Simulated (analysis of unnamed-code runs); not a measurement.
# Gap states of I_S–As_Re in a monolayer of ReS₂

A pair of I on an S site and As on a Re site (I_S–As_Re) in a single layer of ReS₂, cut from the P1̄ crystal, in a cell of 48 atoms before the defect (PBE). Dots mark filled levels, one electron each.

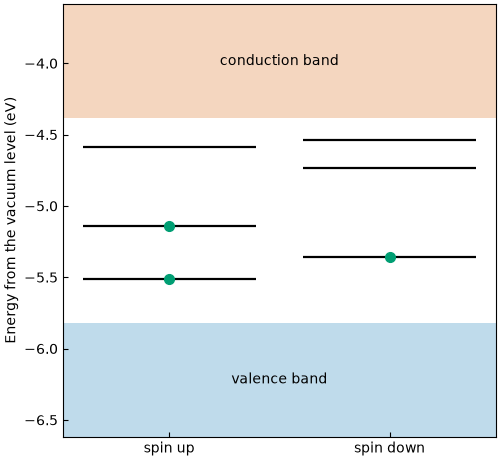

The host's gap runs from 5.82 to 4.39 eV below the vacuum, so it is 1.43 eV wide. Gaps by PBE fall short of measured ones as a rule, and spin–orbit coupling, left out here, shifts the band edges too. More than 0.15 eV from its edges the defect has three filled levels, 0.31 eV (spin up), 0.46 eV (spin down) and 0.68 eV (spin up) above the valence edge, and three empty ones, 1.08 eV (spin down), 1.23 eV (spin up) and 1.28 eV (spin down) above the valence edge. With a total moment of 1 μB the two spins have different levels. The neutral defect costs 3.54 eV under Re-rich and 2.67 eV under S-rich conditions, with I and As taken from the pure element. Only a total moment of 1 μB was run, so a state with another moment may lie lower. Two more levels (two filled) lie closer to the band edges and are left out, since in such a cell they can't be told from the host's. The layer was cut from the bulk crystal; whether it can stand alone isn't tested. These are one-particle levels of the neutral defect at the zone centre; they show where charge could go, not at which Fermi level the charge changes.

Unless a measurement is named, the values are calculated.

Wall times in the study that this comes from, which may hold more runs than are used here (cutoff 420 eV), all on 4 threads of Arm Neoverse V2, shared host:

| run | level | formula | atoms | k-mesh | wall time |
| --- | --- | --- | --- | --- | --- |
| cell relaxation | PBE | ReS2 | 12 | 6×6×1 | 3 min |
| SCF | PBE | ReS2 | 48 | 1×1×1 | 12 s |
| relaxation of atoms | PBE | ReS2 | 48 | 1×1×1 | 49 s |
| SCF and bands | PBE | ReS2 | 12 | 2×2×1 | 62 s |
| relaxation of atoms | PBE, spin-polarised | Re15AsS31I | 48 | 1×1×1 | 7.7 min |
| SCF | PBE, spin-polarised | Re15AsS31I | 48 | 1×1×1 | 3.9 min |
